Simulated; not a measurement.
**BaSn: single-point calculation**

BaSn (Cmcm, 4 atoms in the cell), computed with DFT PBEsol, scalar-relativistic, plane waves, PAW, no spin polarisation.

The structure derives from an entry of the Crystallography Open Database. It belongs to a series of runs on one base structure; here: the database's cell and atoms. Figures and captions count atoms from 1; the log counts them from 0 in places.

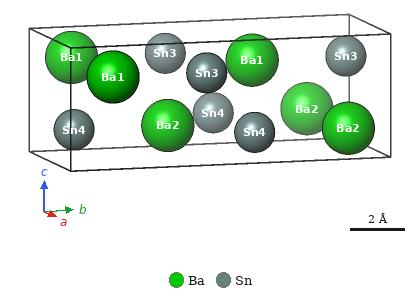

The input geometry (spheres-only view of the cell 2 times as large as that of the calculation, set on its symmetry axes, seen slightly off an axis; atoms are numbered from 1 in the order of the input). An atom can appear more than once, as a periodic image.

### Input file
```yaml
crystal:
  lattice:
    - [2.655, -6.2425, 0.0]
    - [2.655, 6.2425, 0.0]
    - [0.0, 0.0, 4.65]
  atoms:
    - { symbol: Ba, position: [0.868, 0.132, 0.75] }
    - { symbol: Ba, position: [0.132, 0.868, 0.25] }
    - { symbol: Sn, position: [0.575, 0.425, 0.75] }
    - { symbol: Sn, position: [0.425, 0.575, 0.25] }
basis:
  ecutwfc: 420
kpoints:
  mp_grid: { grid: [10, 10, 10] }
hamiltonian:
  xc: pbesol
scf:
  occupations: { method: gaussian, width: 0.1 }
output:
  forces: true
  stress: true
  eigenvalues: true
  populations: true
```

Run on 1 thread of AMD EPYC (Zen 5), 16 GiB of memory available, shared host.

Run as:
```bash
dft run input.yaml --threads 1 --pin off --max-ram 2560MiB --backend cpu --events-out ev --progress --plain --runs-dir out
```

### Log
```
Engine: dft, x86_64-unknown-linux-gnu
Pseudopotentials: kind: paw
Pseudopotential: Ba, paw, valence charge 10, recommended cutoff 420 eV (normal), Ba.paw
Pseudopotential: Sn, paw, valence charge 14, recommended cutoff 420 eV (normal), Sn.paw
Functional definition: PBEsol
  exchange = pbesol_x
  correlation = pbesol_c
Crystal: 4 atoms, lattice volume = 154.137 Å³
Basis set: ecut = 420 eV, 3019 PW (Γ), exchange–correlation on 96×96×64 points (8 copies of the dense FFT grid, shifted against one another)
Bands: 29, of which v1, the nominal top of the filled ones, is band 24 counted from 1 (23 counted from 0)
Symmetry: 8 space group operations
Space group: Cmcm (ITA 63), of the structure as read, at distance tolerance 5.4e-5 Å
k-points: 186 of 1000
Non-local potential: Ba, projectors of the file, l = 0: 3, l = 1: 2, l = 2: 2, l = 3: 2
Non-local potential: Sn, projectors of the file, l = 0: 2, l = 1: 2, l = 2: 2, l = 3: 2
PAW form: soft (Blöchl's): semilocal exchange-correlation on the pseudo side does not see the compensation charge
PAW frozen core: Ba, regenerated for the run's functional, and the local potential with it (the file was generated under x = pbe(κ = 0.804, μ = 0.2195149727645171), c = pbe(β = 0.06672455060314922))
PAW frozen core: Sn, regenerated for the run's functional, and the local potential with it (the file was generated under x = pbe(κ = 0.804, μ = 0.2195149727645171), c = pbe(β = 0.06672455060314922))
PAW one-centre angular grid: Ba, 194 points (default); XC on 64 Gauss nodes
PAW one-centre angular grid: Sn, 590 points (default); XC on 64 Gauss nodes
Initial density: superposition of atomic densities (neutral atoms: chi_scale 0, normalization atom), corrected by the library's trained network
Initial wavefunctions: pseudopotential atomic-orbital guess
Functional: x = pbesol(κ = 0.804, μ = 0.12345679012345678), c = pbesol(β = 0.046)
SCF iter   1: F=—  HF=-23627.764414 eV  |F-HF|=—  |Δ(HF+E_count)|=         —  Δρ=2.21e-3  dr2=1.07e-2  ethr=1.77e-3  ⟨swp⟩=8.8  Hψ=29325  notcnv=0
preconditioner: auto → Kerker (q_TF=auto, 2.246 Å⁻¹)  [metal: Δε(μ)=0.008 eV  Ē_g=9.978 eV  σ=0.100 eV  W_gap=0.05  n_scr=26 (ndim 8)  ℏωp=14.7 eV  f_vac=0.000  D(μ)=1.38/eV (n_scr^D=2)]
SCF iter   2: F=—  HF=-23627.759879 eV  |F-HF|=—  |Δ(HF+E_count)|=   4.53e-3  Δρ=1.34e-3  dr2=4.70e-3  ethr=2.22e-5  ⟨swp⟩=2.5  Hψ=10562  notcnv=0  defer=1
SCF iter   3: F=—  HF=-23627.759086 eV  |F-HF|=—  |Δ(HF+E_count)|=   7.93e-4  Δρ=4.06e-4  dr2=2.10e-4  ethr=9.78e-6  ⟨swp⟩=2.0  Hψ=9436  notcnv=0  defer=1
SCF iter   4: F=—  HF=-23627.759066 eV  |F-HF|=—  |Δ(HF+E_count)|=   2.04e-5  Δρ=3.21e-4  dr2=1.87e-4  ethr=4.38e-7  ⟨swp⟩=2.0  Hψ=9436  notcnv=0  defer=1
SCF iter   5: F=—  HF=-23627.758984 eV  |F-HF|=—  |Δ(HF+E_count)|=   8.20e-5  Δρ=9.83e-5  dr2=1.84e-5  ethr=3.89e-7  ⟨swp⟩=2.0  Hψ=9425  notcnv=0  defer=1
SCF iter   6: F=—  HF=-23627.758980 eV  |F-HF|=—  |Δ(HF+E_count)|=   3.38e-6  Δρ=1.65e-5  dr2=7.08e-7  ethr=3.83e-8  ⟨swp⟩=2.0  Hψ=9432  notcnv=0  defer=1
SCF iter   7: F=-23627.758980 eV  HF=-23627.758980 eV  |F-HF|=3.36e-8  |Δ(HF+E_count)|=   5.85e-8  Δρ=4.35e-6  dr2=8.11e-8  ethr=2.08e-10  ⟨swp⟩=7.2  Hψ=32912  notcnv=0
SCF 1 converged in 7 iterations: F = -23627.758980 eV  dr2 = 8.11e-8
  greatest PAW one-centre occupation: 0.991 electrons in one spin orbital (limit 2), on the Sn atom at site 3 (counted from 0), in its partial waves of l = 2
```

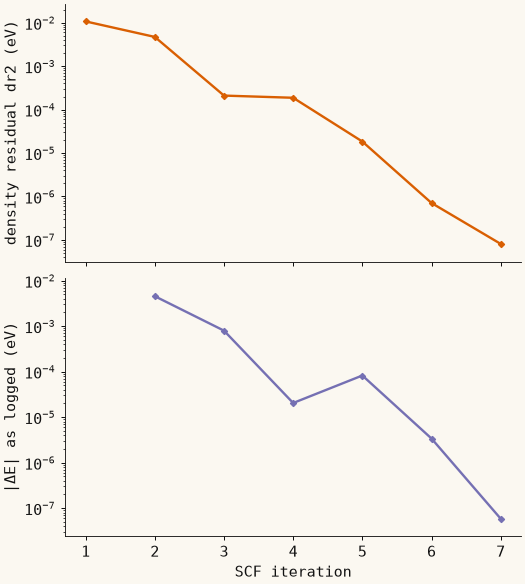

Convergence of the self-consistent field: density residual dr2 and size of the energy change against the SCF iteration. The residual falls at every step.

```
SCF converged after 7 iterations
Free energy (F): -23627.758980 eV
Harris-Foulkes:  -23627.758980 eV  (|F-HF|=3.36e-8)
Internal energy: -23627.752212 eV  (E = F + TS)
E sigma→0 (E₀):  -23627.755596 eV
Entropy (-TS):   -0.006768 eV (-1.692 meV/atom)
Fermi energy:    8.525120 eV
--- Per-component energies (eV) ---
  E_band       = -322.149387
  E_kinetic    = 713.355420
  E_local      = -3089.719029  (includes V_loc(G=0)·N_el)
  E_nonlocal   = 55.801685
  E_hartree    = 1625.204052
  E_xc         = -1092.050023
  E_vxc        = -465.134507  (∫ρ·V_xc dr)
  E_paw        = -18413.114340  (= ΣΔE_a)
  E_vpaw       = -786.851851  (= ΣTr[D̂ρ^β])
  E_aug_tail   = -0.000005  (compensation charges beyond the density's cutoff)
  E_ewald      = -3428.102518
  E_core_change = 0.872546  (= ΣΔE_core)
  E_smearing   = -0.006768  (= −TS)
  E_closure    = 0.000000  (closes the sum)
  Σ components = -23627.758980   (vs F -23627.758980, Δ=0.00e0)
--- Forces (eV/Å), atoms counted from 1 ---
  atom   1  Ba     0.00000000     0.10138393     0.00000000
  atom   2  Ba     0.00000000    -0.10138393     0.00000000
  atom   3  Sn     0.00000000     0.13772274     0.00000000
  atom   4  Sn     0.00000000    -0.13772274     0.00000000
  max |Σ_I F_I| component: 0.00e0 eV/Å
--- Stress (GPa, compression-positive) ---
       -0.300739       0.000000       0.000000
        0.000000      -0.402100       0.000000
        0.000000       0.000000      -0.306052
  P = ⅓ Tr σ = -0.3363 GPa (-3.363 kbar)
--- Band table (eV; the first three rows and the last of 186) ---
  k-point 0: bands = ["-19.7210", "-19.6516", "-12.5617", "-12.4685", "-12.3888", "-12.3883", "-12.3336", "-12.3104", "-12.2989", "-12.2838", "-12.2570", "-12.2401", "-5.2540", "-4.9301", "-4.9266", "-4.9260", "-4.7103", "-4.6907", "-0.1232", "3.0708", "6.9551", "7.1409", "7.5094", "8.2409", "9.2016", "9.6693", "10.2816", "10.4486", "11.2091"]
  k-point 1: bands = ["-19.7184", "-19.6524", "-12.5592", "-12.4624", "-12.3941", "-12.3884", "-12.3376", "-12.3126", "-12.2962", "-12.2831", "-12.2569", "-12.2406", "-5.2415", "-4.9487", "-4.9223", "-4.9219", "-4.7190", "-4.7184", "-0.0429", "3.0604", "6.9232", "7.0255", "7.1128", "8.7376", "8.9162", "9.6337", "10.1372", "10.5007", "10.8151"]
  k-point 2: bands = ["-19.7112", "-19.6550", "-12.5512", "-12.4459", "-12.4094", "-12.3883", "-12.3469", "-12.3192", "-12.2906", "-12.2813", "-12.2567", "-12.2424", "-5.2065", "-4.9952", "-4.9113", "-4.9113", "-4.7891", "-4.7462", "0.1908", "2.9736", "6.2440", "7.0494", "7.1967", "8.3665", "9.1393", "9.2516", "9.9639", "10.2028", "11.5741"]
  k-point 185: bands = ["-19.6770", "-19.6770", "-12.4892", "-12.4892", "-12.3766", "-12.3766", "-12.3706", "-12.3706", "-12.2791", "-12.2791", "-12.2515", "-12.2515", "-5.2729", "-5.2729", "-4.8861", "-4.8861", "-4.7278", "-4.7278", "1.7632", "1.7632", "5.8591", "5.8591", "7.4828", "7.4828", "9.2399", "9.2399", "10.5858", "10.5858", "10.6225"]
--- Löwdin populations: 4 sites ---
  site symbol       q [e]
     0     Ba      8.4498
     1     Ba      8.4498
     2     Sn     15.1500
     3     Sn     15.1500
  spilling = 0.016675 (of n_electrons = 48.000000)
```

### File populations.tsv
```
# site	symbol	l	j	q
# orbitals = lowdin
# n_electrons = 48.000000
# spilling = 0.016675
0	Ba	0_5S	-	1.955549
0	Ba	0_6S	-	0.529080
0	Ba	1_5P	-	5.965206
1	Ba	0_5S	-	1.955549
1	Ba	0_6S	-	0.529080
1	Ba	1_5P	-	5.965206
2	Sn	0_5S	-	1.642652
2	Sn	1_5P	-	3.511970
2	Sn	2_4D	-	9.995343
3	Sn	0_5S	-	1.642652
3	Sn	1_5P	-	3.511970
3	Sn	2_4D	-	9.995343
```

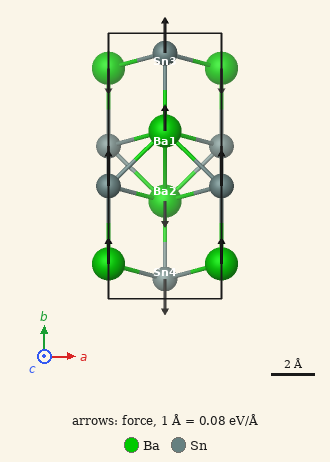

Forces on the atoms as black arrows (ball-and-stick view of the cell 2 times as large as that of the calculation, set on its symmetry axes, along the c axis; atoms are numbered from 1 in the order of the input). The largest act on Sn3, Sn4 (0.14 eV/Å); Ba1, Ba2 (0.10 eV/Å). The geometry is not a stationary point of this energy.

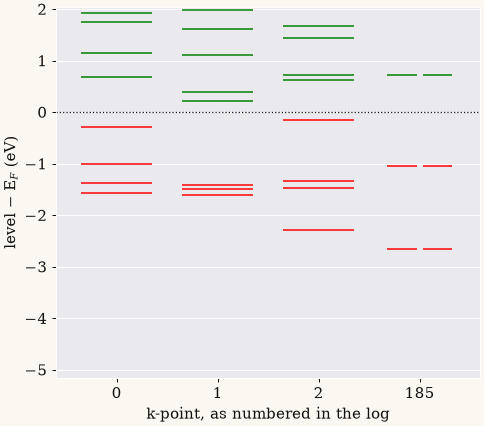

Kohn–Sham levels near the Fermi level (dotted) at the few k-points that the log prints; levels within 0.02 eV of each other stand side by side. The system is metallic on the full mesh.

### Key numbers

| quantity | value |
| --- | --- |
| outcome | converged |
| space group (tolerance 0.01 Å) | Cmcm (63) |
| electrons treated | 48 |
| free energy | −23627.7590 eV |
| Fermi energy | 8.525 eV |
| gap on the k-point mesh | none (metallic) |
| pressure | −0.34 GPa |
| largest force (length of the vector) | 0.138 eV/Å |
| wall time | 16 s |
| peak memory | 0.86 GiB |
